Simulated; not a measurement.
# How the 3s states of Na change at the (100) surface

A free-standing slab of Na with (100) faces, 8 atomic layers thick. Calculated with the PBEsol functional (a plane-wave cutoff of 420 eV and 10 × 10 × 1 k-points). Curves are smoothed (Gaussian, σ = 0.15 eV).

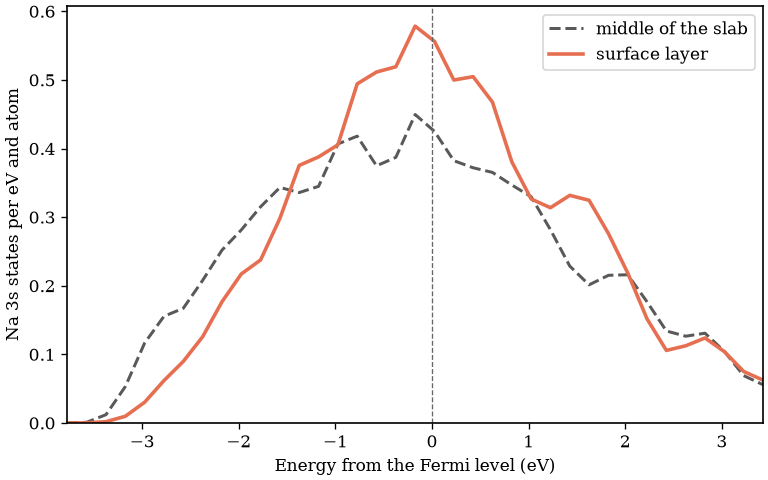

In the range drawn the filled Na 3s states of a surface atom lie at −1.02 eV on average, those of an atom in the middle of the slab at −1.28 eV. At the Fermi level the surface atom has 0.56 Na 3s states per eV, the inner one 0.43.

So thin a slab has no true bulk in its middle.

The run (SCF, states at listed k-points, fields at the nuclei and DOS, PBEsol, Na, 8 atoms, k-mesh 10×10×1, cutoff 420 eV) took 12 s on 4 threads of Intel Xeon 6975P-C (Granite Rapids), shared host.
